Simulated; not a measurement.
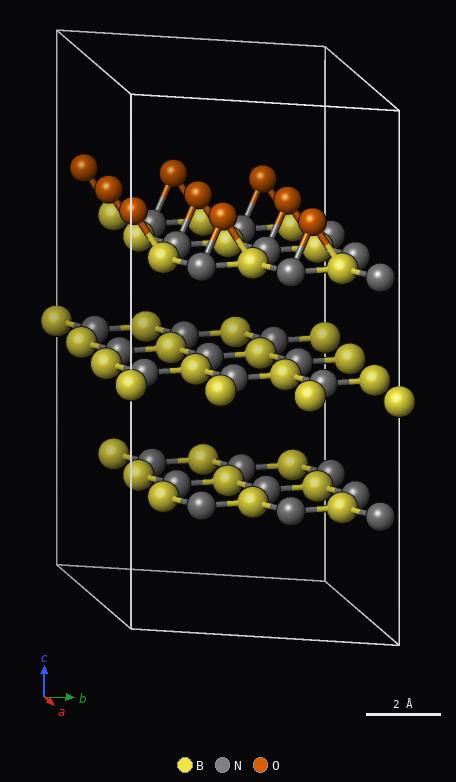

Fig. 1: The structure as given in the input (ball-and-stick view of the 3 × 3 repeat of the cell, with the vacuum cut short, seen slightly off an axis). An atom can appear more than once, as a periodic image. Near neighbours in the periodic cell (some may lie outside the picture): B has 3 N at 1.45 Å; N has 3 B at 1.45 Å; B has 3 N at 1.45 Å and 1 O at 1.51 Å; N has 3 B at 1.45 Å and 1 O at 1.51 Å; O has 1 B at 1.51 Å and 1 N at 1.51 Å.

**Geometry relaxation, with input and output: B3N3O (part 1 of 3)**

System: B3N3O (slab, 7 atoms in the cell).
Method: DFT PBE+D3(BJ), scalar-relativistic, plane waves, PAW, spin-polarised.

The structure derives from a Materials Project entry. The input holds or restrains some coordinates. Forces given for the steps count only the free coordinates. It belongs to a series of runs on one base structure; here: O over the place (0/3, 2/3) of the surface cell, its height relaxed.

## Input
```yaml
crystal:
  lattice:
    - [2.5051851807, 0.0, 0.0]
    - [1.2500915888, 2.1709960408, 0.0]
    - [0.0, 0.0, 25.6789643789]
  atoms:
    - { symbol: B, position: [0.4998931263, 0.4998931263, 0.3310102337] }
    - { symbol: "N", position: [0.8334068837, 0.8334068837, 0.3310102337] }
    - { symbol: B, position: [0.9998931263, 0.9998931263, 0.4610576196] }
    - { symbol: "N", position: [0.3334068837, 0.3334068837, 0.4610576196] }
    - { symbol: B, position: [0.4998931263, 0.4998931263, 0.5911050055] }
    - { symbol: "N", position: [0.8334068837, 0.8334068837, 0.5911050055] }
    - { symbol: O, position: [0.4998931263, 1.166559793, 0.6401724048], spin: 2.0 }
basis:
  ecutwfc: 420
kpoints:
  mp_grid: { grid: [12, 12, 1] }
hamiltonian:
  xc: pbe
  dispersion: d3bj
scf:
  occupations: { method: gaussian, width: 0.05 }
output:
  forces: true
  eigenvalues: true
  populations: true
  write_density: true
  write_potential: true
  elf: true
  volumetric_format: npy
magnetization:
  spin_polarized: true
relax:
  adjacent_minimum: "off"
  f_tol: 0.02
  max_steps: 25
  constraints: [{ sites: [0, 1, 2, 3, 4, 5] }, { site: 6, fix: xy }]
efield:
  axis: 3
  dipole_correction: true
  ramp_width: 0.04
```

Machine: 1 thread of Intel Xeon (Granite Rapids), 32 GiB of memory available, shared host.

Launched with:
```bash
dft run input.yaml --threads 1 --pin off --max-ram 2560MiB --backend cpu --events-out ev --progress --plain --runs-dir out
```

## Log
```
Engine: dft, x86_64-unknown-linux-gnu
Pseudopotentials: kind: paw
Pseudopotential: B, paw, valence charge 3, recommended cutoff 420 eV (normal), B.paw
Pseudopotential: N, paw, valence charge 5, recommended cutoff 420 eV (normal), N.paw
Pseudopotential: O, paw, valence charge 6, recommended cutoff 420 eV (normal), O.paw
Functional definition: PBE
  parameter kappa = 0.804
  parameter beta = 0.06672455060314922
  exchange = pbe_x(kappa = kappa, mu = beta*pi^2/3)
  correlation = pbe_c(beta = beta)
Crystal: 7 atoms, lattice volume = 139.661 Å³
Basis set: ecut = 420 eV, 2719 PW (Γ), exchange–correlation on 36×36×360 points (8 copies of the dense FFT grid, shifted against one another)
Bands: 23, of which v1, the nominal top of the filled ones, is band 15 counted from 1 (14 counted from 0)
Symmetry: 1 space group operations
k-points: 74 of 144 (time reversal used)
Non-local potential: B, projectors of the file, l = 0: 2, l = 1: 2, l = 2: 1
Non-local potential: N, projectors of the file, l = 0: 2, l = 1: 2, l = 2: 1
Non-local potential: O, projectors of the file, l = 0: 2, l = 1: 2, l = 2: 1
PAW form: soft (Blöchl's): semilocal exchange-correlation on the pseudo side does not see the compensation charge
PAW one-centre angular grid: B, 110 points (default); XC on 64 Gauss nodes
PAW one-centre angular grid: N, 110 points (default); XC on 64 Gauss nodes
PAW one-centre angular grid: O, 110 points (default); XC on 64 Gauss nodes
Starting moments: Σ|m| = 2 μB on 1 of 7 sites
Initial wavefunctions: pseudopotential atomic-orbital guess
Functional: x = pbe(κ = 0.804, μ = 0.2195149727645171), c = pbe(β = 0.06672455060314922)
SCF iter   1: F=—  HF=-2193.983488 eV  |F-HF|=—  |Δ(HF+E_count)|=         —  Δρ=7.75e-2 (↑6.35e-2 ↓7.75e-2)  dr2=1.40e1  dr2_m=2.72e0  M=0.000 μB ∫|m|=0.459 μB  β_m=0.30  ethr=3.10e-3  p=-0.000 e·Å  D=-2.45e-6 V/Å  ΔV_dip=0.00 eV  dr2_dipole=1.16e-1  V_vac-E_F(+/−)=7.73/7.73 eV  ⟨swp⟩=9.0  Hψ=22019  notcnv=0  defer=26
efield: sawtooth ramp at fractional position 0.9656 (placed from the atoms, in the widest stretch of the axis that holds none; the zero of the levels goes with the place), width 0.0400; the density the first Hamiltonian is built on has a dipole p = -0.000 e·Å; the dipole correction subtracts the counter field D = -2.45e-6 V/Å, which shifts the + side's vacuum level by +0.00 eV against the − side's; the planar-averaged density in the ramp window peaks in size at 2.0e-6 e/Å³
preconditioner: auto → none  [insulator: Δε(μ)=1.083 eV  Ē_g=17.494 eV  σ=0.050 eV  W_gap=1.00  n_scr=16 (ndim 8)  ℏωp=17.2 eV  f_vac=0.557  D(μ)=0.00/eV (n_scr^D=0)  ε∞_Penn≈2.0]
SCF iter   2: F=—  HF=-2190.595070 eV  |F-HF|=—  |Δ(HF+E_count)|=    3.39e0  Δρ=4.32e-2 (↑4.32e-2 ↓4.23e-2)  dr2=2.57e0  dr2_m=1.47e0  M=0.001 μB ∫|m|=0.377 μB  β_m=0.30  ethr=3.10e-3  p=-0.127 e·Å  D=-1.65e-1 V/Å  ΔV_dip=4.23 eV  dr2_dipole=9.54e-3  V_vac-E_F(+/−)=7.93/3.70 eV  ⟨swp⟩=3.7  Hψ=8950  notcnv=0  defer=439  κ⁻¹=1.0e0(r=1)
SCF iter   3: F=—  HF=-2190.292648 eV  |F-HF|=—  |Δ(HF+E_count)|=   3.02e-1  Δρ=3.47e-2 (↑2.45e-2 ↓3.47e-2)  dr2=1.07e0  dr2_m=8.17e-1  M=0.000 μB ∫|m|=0.287 μB  β_m=0.30  ethr=3.10e-3  p=-0.081 e·Å  D=-1.05e-1 V/Å  ΔV_dip=2.70 eV  dr2_dipole=5.77e-2  V_vac-E_F(+/−)=6.38/3.68 eV  ⟨swp⟩=3.6  Hψ=7774  notcnv=0  defer=458  κ⁻¹=3.1e-1(r=2)
SCF iter   4: F=—  HF=-2190.274877 eV  |F-HF|=—  |Δ(HF+E_count)|=   1.78e-2  Δρ=2.20e-2 (↑2.20e-2 ↓2.05e-2)  dr2=2.44e-1  dr2_m=4.51e-1  M=0.000 μB ∫|m|=0.231 μB  β_m=0.30  ethr=3.10e-3  p=-0.144 e·Å  D=-1.86e-1 V/Å  ΔV_dip=4.78 eV  dr2_dipole=1.67e-3  V_vac-E_F(+/−)=7.21/2.43 eV  ⟨swp⟩=2.6  Hψ=5589  notcnv=0  defer=436  κ⁻¹=2.0e-2(r=3)
SCF iter   5: F=—  HF=-2190.316756 eV  |F-HF|=—  |Δ(HF+E_count)|=   4.19e-2  Δρ=1.45e-2 (↑1.45e-2 ↓1.38e-2)  dr2=1.01e-2  dr2_m=2.51e-1  M=0.000 μB ∫|m|=0.183 μB  β_m=0.30  ethr=8.13e-4  p=-0.144 e·Å  D=-1.87e-1 V/Å  ΔV_dip=4.80 eV  dr2_dipole=5.69e-8  V_vac-E_F(+/−)=6.88/2.08 eV  ⟨swp⟩=3.8  Hψ=7663  notcnv=0  defer=422  κ⁻¹=2.7e-4(r=4)
SCF iter   6: F=—  HF=-2190.365482 eV  |F-HF|=—  |Δ(HF+E_count)|=   4.87e-2  Δρ=1.06e-2 (↑1.04e-2 ↓1.06e-2)  dr2=1.08e-3  dr2_m=1.41e-1  M=0.000 μB ∫|m|=0.146 μB  β_m=0.30  ethr=3.37e-5  p=-0.145 e·Å  D=-1.87e-1 V/Å  ΔV_dip=4.81 eV  dr2_dipole=4.31e-6  V_vac-E_F(+/−)=6.98/2.17 eV  ⟨swp⟩=2.1  Hψ=5576  notcnv=0  defer=422  κ⁻¹=9.7e-5(r=5)
SCF iter   7: F=—  HF=-2190.392589 eV  |F-HF|=—  |Δ(HF+E_count)|=   2.71e-2  Δρ=8.00e-3 (↑7.92e-3 ↓8.00e-3)  dr2=5.88e-5  dr2_m=8.10e-2  M=0.000 μB ∫|m|=0.117 μB  β_m=0.30  ethr=3.59e-6  p=-0.145 e·Å  D=-1.88e-1 V/Å  ΔV_dip=4.83 eV  dr2_dipole=8.43e-7  V_vac-E_F(+/−)=7.03/2.20 eV  ⟨swp⟩=2.9  Hψ=6147  notcnv=0  defer=422
Mixer restart at iter 7: flushing history
spin-set hold released at iteration 7 (site moments contracting): the magnetisation degrees of freedom join the quasi-Newton model from the next iteration; the mixer history was flushed
SCF iter   8: F=—  HF=-2190.407912 eV  |F-HF|=—  |Δ(HF+E_count)|=   1.53e-2  Δρ=6.08e-3 (↑6.03e-3 ↓6.08e-3)  dr2=2.65e-5  dr2_m=4.69e-2  M=0.000 μB ∫|m|=0.093 μB  β_m=0.30  ethr=3.33e-8  p=-0.145 e·Å  D=-1.88e-1 V/Å  ΔV_dip=4.82 eV  dr2_dipole=4.35e-9  V_vac-E_F(+/−)=7.05/2.23 eV  ⟨swp⟩=28.9  Hψ=52233  notcnv=0  κ⁻¹=1.0e0(r=1)
density mixer auto → broyden: gapped, with few screened modes (density of states about μ 0.06 of a free-electron gas's, 16 screened modes)
SCF iter   9: F=—  HF=-2190.429213 eV  |F-HF|=—  |Δ(HF+E_count)|=   2.13e-2  Δρ=8.31e-4 (↑8.31e-4 ↓7.22e-4)  dr2=8.12e-5  dr2_m=7.63e-4  M=0.000 μB ∫|m|=0.018 μB  β_m=0.30  ethr=8.82e-8  p=-0.145 e·Å  D=-1.88e-1 V/Å  ΔV_dip=4.82 eV  dr2_dipole=4.82e-6  V_vac-E_F(+/−)=7.12/2.30 eV  ⟨swp⟩=5.0  Hψ=10878  notcnv=0  defer=124  κ⁻¹=5.9e-4(r=2)
SCF iter  10: F=—  HF=-2190.429648 eV  |F-HF|=—  |Δ(HF+E_count)|=   4.35e-4  Δρ=6.12e-4 (↑4.91e-4 ↓6.12e-4)  dr2=1.57e-4  dr2_m=3.81e-4  M=0.000 μB ∫|m|=0.013 μB  β_m=0.30  ethr=8.82e-8  p=-0.144 e·Å  D=-1.86e-1 V/Å  ΔV_dip=4.79 eV  dr2_dipole=1.62e-5  V_vac-E_F(+/−)=7.10/2.32 eV  ⟨swp⟩=2.9  Hψ=6691  notcnv=0  defer=191  κ⁻¹=3.3e-4(r=3)
SCF iter  11: F=—  HF=-2190.430036 eV  |F-HF|=—  |Δ(HF+E_count)|=   3.87e-4  Δρ=1.08e-4 (↑1.08e-4 ↓9.67e-5)  dr2=2.17e-5  dr2_m=8.27e-6  M=0.000 μB ∫|m|=0.002 μB  β_m=0.30  ethr=8.82e-8  p=-0.145 e·Å  D=-1.88e-1 V/Å  ΔV_dip=4.82 eV  dr2_dipole=5.75e-7  V_vac-E_F(+/−)=7.12/2.31 eV  ⟨swp⟩=3.0  Hψ=6617  notcnv=0  defer=191  κ⁻¹=1.3e-5(r=4)
SCF iter  12: F=—  HF=-2190.430036 eV  |F-HF|=—  |Δ(HF+E_count)|=   5.57e-7  Δρ=5.54e-5 (↑5.54e-5 ↓4.71e-5)  dr2=2.22e-6  dr2_m=3.22e-6  M=0.000 μB ∫|m|=0.001 μB  β_m=0.30  ethr=3.33e-8  p=-0.145 e·Å  D=-1.88e-1 V/Å  ΔV_dip=4.82 eV  dr2_dipole=2.43e-7  V_vac-E_F(+/−)=7.12/2.31 eV  ⟨swp⟩=19.5  Hψ=33934  notcnv=0  κ⁻¹=9.1e-6(r=5)
SCF iter  13: F=—  HF=-2190.430038 eV  |F-HF|=—  |Δ(HF+E_count)|=   2.18e-6  Δρ=3.01e-5 (↑2.79e-5 ↓3.01e-5)  dr2=5.61e-8  dr2_m=1.06e-6  M=0.000 μB ∫|m|=0.001 μB  β_m=0.30  ethr=7.40e-9  p=-0.145 e·Å  D=-1.87e-1 V/Å  ΔV_dip=4.81 eV  dr2_dipole=2.88e-9  V_vac-E_F(+/−)=7.12/2.31 eV  ⟨swp⟩=13.8  Hψ=28732  notcnv=0  κ⁻¹=3.5e-6(r=6)
SCF iter  14: F=—  HF=-2190.430040 eV  |F-HF|=—  |Δ(HF+E_count)|=   1.36e-6  Δρ=8.18e-6 (↑7.12e-6 ↓8.18e-6)  dr2=1.42e-8  dr2_m=7.10e-8  M=0.000 μB ∫|m|=0.000 μB  β_m=0.30  ethr=1.87e-10  p=-0.145 e·Å  D=-1.87e-1 V/Å  ΔV_dip=4.81 eV  dr2_dipole=9.19e-11  V_vac-E_F(+/−)=7.12/2.31 eV  ⟨swp⟩=13.0  Hψ=28070  notcnv=0  κ⁻¹=3.6e-7(r=7)
SCF iter  15: F=—  HF=-2190.430040 eV  |F-HF|=—  |Δ(HF+E_count)|=   7.06e-8  Δρ=4.18e-6 (↑4.18e-6 ↓4.17e-6)  dr2=3.97e-9  dr2_m=2.09e-8  M=0.000 μB ∫|m|=0.000 μB  β_m=0.30  ethr=4.75e-11  p=-0.145 e·Å  D=-1.87e-1 V/Å  ΔV_dip=4.81 eV  dr2_dipole=7.60e-11  V_vac-E_F(+/−)=7.12/2.31 eV  ⟨swp⟩=11.1  Hψ=23580  notcnv=0  κ⁻¹=7.6e-8(r=8)
SCF iter  16: F=-2190.430040 eV  HF=-2190.430040 eV  |F-HF|=8.84e-10  |Δ(HF+E_count)|=   2.07e-8  Δρ=1.35e-6 (↑1.35e-6 ↓1.17e-6)  dr2=7.01e-10  dr2_m=1.87e-9  M=0.000 μB ∫|m|=0.000 μB  ethr=1.32e-11  p=-0.145 e·Å  D=-1.87e-1 V/Å  ΔV_dip=4.81 eV  dr2_dipole=4.28e-11  V_vac-E_F(+/−)=7.12/2.31 eV  ⟨swp⟩=10.2  Hψ=22932  notcnv=0
WARN: the starting moments were not kept: the SCF closed with an absolute magnetisation of 2.5e-5 μB, where they sum to 2 μB in size (1 site). That is at most 0.1 of that sum. Measured as dr2_m measures the in/out step, that magnetisation stands 2.3e-10 eV from none, at or under the dr2_threshold of 1.0e-5 eV: it is no larger than a step whose dr2_m would equal this threshold. The system may hold no moment; this SCF shows only that its start led to no more than that. To try another start: raise the starting moments (crystal.atoms[].spin, magnetization.per_species, magnetization.initial_magnetization, or on a non-collinear deck that types none of these the spinor_matrix: blocks that start its atoms; where the total moment is fixed, keep their sum and leave initial_magnetization as it is; typed ones take the place of any that the run laid by itself, positive ones on a crystal's lanthanoids without a Hubbard term where scf.initial_density.shell_occupations: [] is typed) or, if the notice of its spin-set hold's release reads "site moments contracting" or "site moments show no strong build", lengthen the hold (scf.mixing.spin_hold: { on: { confirm: 4 } }). Each may lead to a state that holds a moment. A second SCF, from the converged charge density, with the starting moments and any scf.initial_density.shell_occupations laid on it anew, would have followed, and was not run: the deck does not ask for one (magnetization.retry_lost_moments is false, the default). To let it run, set magnetization.retry_lost_moments: true and run the deck again, where that key's refused combinations let it; where memory then withholds it, that run's warning says so.
SCF 1 converged in 16 iterations: F = -2190.430040 eV  dr2 = 7.01e-10
  greatest PAW one-centre occupation: 0.891 electrons in one spin orbital (limit 2), on the O atom at site 6 (counted from 0), in its partial waves of l = 0
relax step   1: F+E_penalty+E_count = -2190.43003981 eV  Δ(F+E_penalty+E_count) = +0.000e0 eV  max|allowed force component| = 4.152e-1 eV/Å  Δτ_max = 0.0000 Å  (16 SCF iters, dr2 threshold 1.00e-5 eV, accepted)
Initial density: handed on by an earlier stage of this run
Starting moments: Σ|m| = 2 μB on 1 of 7 sites; this step starts from the density that it was given
Initial wavefunctions: those handed on with the density
iter 1 solved again at ethr=1.29e-6 eV; its pass at ethr=3.10e-3 eV (dr2=3.88e-4 eV) is discarded
```

The PBE+D3(BJ) relaxation behind this (7 atoms in its input) took 3 min on one thread of Intel Xeon 6975P-C (Granite Rapids). The machine was shared, so the time is rough. The program was a development build.
